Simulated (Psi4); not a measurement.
# C2H5Br (bromoethane) at B3LYP/6-31G(d) (Cartesian functions)

Aim: the vertical ionisation energy of C2H5Br (bromoethane) at B3LYP/6-31G* (Cartesian functions), from 2 runs. The job is set up through a QCSchema input.

The calculation is run with Psi4 1.11.

**The experiment to reproduce.**

NIST CCCBDB quotes, for the gas: dipole moment 2.03 D.

The results are compared with them further down.

### 1 The structure to begin with

C2H5Br has 8 atoms, charge 0, and is taken as a singlet. SMILES: `CCBr`. The shape is that of a PBE0-D4/def2-TZVP optimisation.

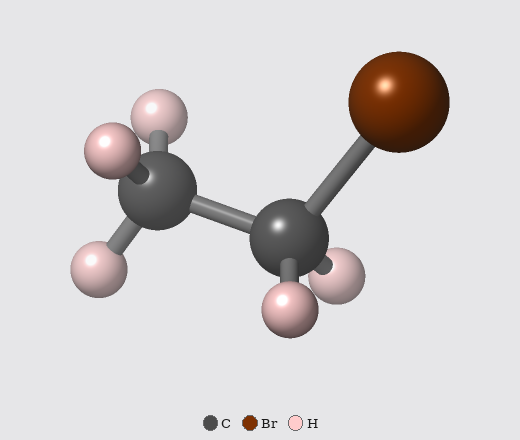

The structure, seen from a chosen angle (carbon dark grey, bromine brown, hydrogen pink).

### 2 Energy and forces at B3LYP/6-31G(d) (Cartesian functions)

Input file c2h5br.json:

```json
{
  "schema_name": "qcschema_input",
  "schema_version": 1,
  "molecule": {
    "schema_name": "qcschema_molecule",
    "schema_version": 2,
    "symbols": ["C", "C", "Br", "H", "H", "H", "H", "H"],
    "geometry": [-0.81088148, 1.11512739, -0.62134195, 0.45920345, -1.20791294, 0.42046406, 3.76905876, -0.42216482, 1.83756968, -2.65733288, 0.59790935, -1.39707452, 0.30783639, 1.96607106, -2.12915442, -1.10133239, 2.5309102, 0.84848703, 0.81031456, -2.62728623, -1.02517642, -0.60263366, -2.06093531, 1.96077983],
    "molecular_charge": 0,
    "molecular_multiplicity": 1,
    "fix_symmetry": "c1"
  },
  "driver": "gradient",
  "model": {
    "method": "b3lyp",
    "basis": "6-31G*"
  },
  "keywords": {
    "puream": false,
    "e_convergence": 1e-09,
    "d_convergence": 1e-08,
    "scf_type": "pk",
    "dft_radial_points": 99,
    "dft_spherical_points": 590,
    "scf_properties": ["WIBERG_LOWDIN_INDICES", "MAYER_INDICES", "QUADRUPOLE"]
  }
}
```

Started as:

```bash
$ psi4 --qcschema c2h5br.json -n 1 --memory 1600MB
```

stdout:

```text
[...]
  Running in c1 symmetry.
[...]
  Nuclear repulsion =  164.590838577800611
[...]
  Multiplicity = 1
[...]
  Nalpha       = 26
  Nbeta        = 26
[...]
    Number of basis functions: 75
[...]
   @RKS iter   1: -2652.64012407077416   -1.42379e+00   2.26802e-02 ADIIS/DIIS
[...]
   @RKS iter  11: -2653.11218161953184    5.45697e-12   3.06532e-09 DIIS
[...]
  @RKS Final Energy: -2653.11218161953184
   => Energetics <=
    Nuclear Repulsion Energy =            164.5908385778006107
    One-Electron Energy =               -4014.8563472670662122
    Two-Electron Energy =                1280.8443920680686006
    DFT Exchange-Correlation Energy =     -83.6910649983346815
    Empirical Dispersion Energy =           0.0000000000000000
    VV10 Nonlocal Energy =                  0.0000000000000000
    Total Energy =                      -2653.1121816195318388
[...]
 Multipole Moments:
 ------------------------------------------------------------------------------------
     Multipole            Electronic (a.u.)      Nuclear  (a.u.)        Total (a.u.)
 ------------------------------------------------------------------------------------
 L = 1.  Multiply by 2.5417464519 to convert [e a0] to [Debye]
 Dipole X            :         12.3030275          -13.1011486           -0.7981212
 Dipole Y            :         -1.5757084            1.4606994           -0.1150090
 Dipole Z            :          6.1207820           -6.4766441           -0.3558621
 Magnitude           :                                                    0.8813979
 L = 2.  Multiply by 1.3450342976 to convert [e a0^2] to [Debye ang]
 Quadrupole XX       :       -228.9695736          207.0569161          -21.9126576
 Quadrupole XY       :         33.7049568          -33.1419341            0.5630227
[...]
  -Total Gradient:
     Atom            X                  Y                   Z
    ------   -----------------  -----------------  -----------------
       1        0.002683535066    -0.003519787972     0.001922761171
       2        0.004732779683     0.005683825308     0.001180184037
       3       -0.011298805396    -0.002224052398    -0.004926677554
       4        0.002080474696     0.000333372821     0.000920541994
       5       -0.000863402224    -0.001135170614     0.001677035787
       6        0.000543312963    -0.001698553036    -0.001285255694
       7        0.000551153298     0.001486351754     0.001331625386
       8        0.001572619507     0.001073676669    -0.000819361856
[...]
```

The result, in JSON:

```text
{
 "driver": "gradient",
 "model": {
  "method": "b3lyp",
  "basis": "6-31G*"
 },
 "success": true,
 "return_result": [0.0026835350664782334, -0.00351978797164465, 0.001922761170644962, 0.004732779683407216, 0.005683825308389144, 0.0011801840372906076, -0.011298805395866654, -0.0022240523976392763, -0.004926677553678684, 0.002080474696250084, 0.0003333728205069178, 0.0009205419941769877, -0.00086340222419444, -0.0011351706140986517, 0.0016770357867384178, 0.0005433129629928736, -0.001698553036132755, -0.0012852556939726978, 0.0005511532983208875, 0.001486351753907461, 0.0013316253859348148, 0.0015726195073967747, 0.001073676668693152, -0.0008193618561373739],
 "properties": {
  "calcinfo_nbasis": 75,
  "calcinfo_nmo": 75,
  "calcinfo_nalpha": 26,
  "calcinfo_nbeta": 26,
  "calcinfo_natom": 8,
  "nuclear_repulsion_energy": 164.5908385778006,
  "return_energy": -2653.112181619532,
  "return_gradient": [0.0026835350664782334, -0.00351978797164465, 0.001922761170644962, 0.004732779683407216, 0.005683825308389144, 0.0011801840372906076, -0.011298805395866654, -0.0022240523976392763, -0.004926677553678684, 0.002080474696250084, 0.0003333728205069178, 0.0009205419941769877, -0.00086340222419444, -0.0011351706140986517, 0.0016770357867384178, 0.0005433129629928736, -0.001698553036132755, -0.0012852556939726978, 0.0005511532983208875, 0.001486351753907461, 0.0013316253859348148, 0.0015726195073967747, 0.001073676668693152, -0.0008193618561373739],
  "scf_one_electron_energy": -4014.856347267066,
  "scf_two_electron_energy": 1280.8443920680686,
  "scf_xc_energy": -83.69106499833468,
  "scf_dipole_moment": [-0.798121154072339, -0.11500895423051793, -0.3558621492688703],
  "scf_total_energy": -2653.112181619532,
  "scf_total_gradient": [0.0026835350664782334, -0.00351978797164465, 0.001922761170644962, 0.004732779683407216, 0.005683825308389144, 0.0011801840372906076, -0.011298805395866654, -0.0022240523976392763, -0.004926677553678684, 0.002080474696250084, 0.0003333728205069178, 0.0009205419941769877, -0.00086340222419444, -0.0011351706140986517, 0.0016770357867384178, 0.0005433129629928736, -0.001698553036132755, -0.0012852556939726978, 0.0005511532983208875, 0.001486351753907461, 0.0013316253859348148, 0.0015726195073967747, 0.001073676668693152, -0.0008193618561373739],
  "scf_iterations": 11
 }
}
```

Run time: 13 s. Hardware: 1 thread of AMD EPYC 9R14 (Zen 4), shared host; peak memory 1 GiB.

### 3 The doublet cation: a single-point energy at UB3LYP/6-31G(d) (Cartesian functions)

Input file input.json:

```json
{
 "schema_name": "qcschema_input",
 "schema_version": 1,
 "molecule": {
  "schema_name": "qcschema_molecule",
  "schema_version": 2,
  "symbols": ["C", "C", "Br", "H", "H", "H", "H", "H"],
  "geometry": [-0.81088148, 1.11512739, -0.62134195, 0.45920345, -1.20791294, 0.42046406, 3.76905876, -0.42216482, 1.83756968, -2.65733288, 0.59790935, -1.39707452, 0.30783639, 1.96607106, -2.12915442, -1.10133239, 2.5309102, 0.84848703, 0.81031456, -2.62728623, -1.02517642, -0.60263366, -2.06093531, 1.96077983],
  "molecular_charge": 1,
  "molecular_multiplicity": 2,
  "fix_symmetry": "c1",
  "fix_com": true,
  "fix_orientation": true
 },
 "driver": "energy",
 "model": {
  "method": "b3lyp",
  "basis": "6-31G*"
 },
 "keywords": {
  "reference": "uks",
  "puream": false,
  "e_convergence": 1e-09,
  "d_convergence": 1e-08,
  "scf_type": "pk",
  "dft_radial_points": 99,
  "dft_spherical_points": 590,
  "maxiter": 200,
  "scf_properties": ["QUADRUPOLE", "MULLIKEN_CHARGES", "DIPOLE"]
 }
}
```

Started as:

```bash
$ psi4 --qcschema input.json -n 1 --memory 1600MB
```

stdout:

```text
[...]
  Running in c1 symmetry.
[...]
  Nuclear repulsion =  164.590838577800611
[...]
  Multiplicity = 2
[...]
  Nalpha       = 26
  Nbeta        = 25
[...]
    Number of basis functions: 75
[...]
   @UKS iter   1: -2652.34840659991960   -1.13207e+00   2.14515e-02 DIIS/ADIIS
[...]
   @UKS iter  22: -2652.73232300368363   -2.36014e-10   9.00200e-09 DIIS
[...]
   @S^2 Observed:                7.520418622E-01
[...]
  @UKS Final Energy: -2652.73232300368363
   => Energetics <=
    Nuclear Repulsion Energy =            164.5908385778006107
    One-Electron Energy =               -3999.6076569677952648
    Two-Electron Energy =                1265.7116516997612052
    DFT Exchange-Correlation Energy =     -83.4271563134501406
    Empirical Dispersion Energy =           0.0000000000000000
    VV10 Nonlocal Energy =                  0.0000000000000000
    Total Energy =                      -2652.7323230036836321
[...]
 Multipole Moments:
 ------------------------------------------------------------------------------------
     Multipole            Electronic (a.u.)      Nuclear  (a.u.)        Total (a.u.)
 ------------------------------------------------------------------------------------
 L = 1.  Multiply by 2.5417464519 to convert [e a0] to [Debye]
 Dipole X            :       -124.8014675          126.5638404            1.7623729
 Dipole Y            :         14.3490736          -14.9258129           -0.5767394
 Dipole Z            :        -60.4506870           61.3675330            0.9168460
 Magnitude           :                                                    2.0686211
 L = 2.  Multiply by 1.3450342976 to convert [e a0^2] to [Debye ang]
 Quadrupole XX       :       -524.1838744          511.8024086          -12.3814658
 Quadrupole XY       :         68.1689215          -69.1021527           -0.9332312
[...]
  Mulliken Charges: (a.u.)
   Center  Symbol    Alpha    Beta     Spin     Total
       1     C     3.24084  3.24042  0.00042 -0.48126
       2     C     3.21248  3.20827  0.00421 -0.42076
       3    BR    17.64610 16.76029  0.88581  0.59361
       4     H     0.37571  0.37770 -0.00199  0.24659
       5     H     0.39134  0.38205  0.00928  0.22661
       6     H     0.39138  0.38207  0.00931  0.22655
       7     H     0.37116  0.32443  0.04673  0.30441
       8     H     0.37099  0.32476  0.04623  0.30425
   Total alpha = 26.00000, Total beta = 25.00000, Total charge =  1.00000
[...]
```

The result, in JSON:

```text
{
 "driver": "energy",
 "model": {
  "method": "b3lyp",
  "basis": "6-31G*"
 },
 "success": true,
 "return_result": -2652.7323230036836,
 "properties": {
  "calcinfo_nbasis": 75,
  "calcinfo_nmo": 75,
  "calcinfo_nalpha": 26,
  "calcinfo_nbeta": 25,
  "calcinfo_natom": 8,
  "nuclear_repulsion_energy": 164.5908385778006,
  "return_energy": -2652.7323230036836,
  "scf_one_electron_energy": -3999.6076569677953,
  "scf_two_electron_energy": 1265.7116516997612,
  "scf_xc_energy": -83.42715631345014,
  "scf_dipole_moment": [1.762372902765705, -0.5767393798728495, 0.916846008469669],
  "scf_total_energy": -2652.7323230036836,
  "scf_iterations": 22
 }
}
```

Run time: 26 s. Hardware: 1 thread of AMD EPYC 9R14 (Zen 4), shared host; peak memory 1 GiB.

### 4 What came out

At B3LYP/6-31G* (Cartesian functions):

| quantity | value |
| --- | --- |
| singlet C2H5Br: total energy | -2653.11218 Eh |
| singlet C2H5Br: dipole moment | 2.24 D |
| singlet C2H5Br: HOMO energy | -7.45 eV |
| singlet C2H5Br: LUMO energy | 0.11 eV |
| singlet C2H5Br: HOMO–LUMO gap | 7.56 eV |
| singlet C2H5Br: largest force on an atom | 0.644 eV/Å |
| doublet cation: total energy | -2652.73232 Eh |
| doublet cation: HOMO energy (highest over α and β) | -14.99 eV |
| doublet cation: LUMO energy (lowest over α and β) | -13.17 eV |
| doublet cation: ⟨S²⟩ | 0.752 |
| vertical ionisation energy (to the doublet cation) | 10.336 eV |

**Reading.** The vertical ionisation energy comes to 10.34 eV (997 kJ/mol). The largest force (singlet C2H5Br) is 0.64 eV/Å: the shape isn't a stationary point for this species at this level. −ε(HOMO) before ionisation, 7.45 eV, is 2.89 eV below this ionisation energy. At B3LYP/6-31G*: The measured dipole moment is 2.03 D (NIST CCCBDB); the computed value is 0.21 D (10 %) too high. Mulliken charges (doublet cation) run from -0.48 on C1 to +0.59 on Br3; they depend strongly on the basis.
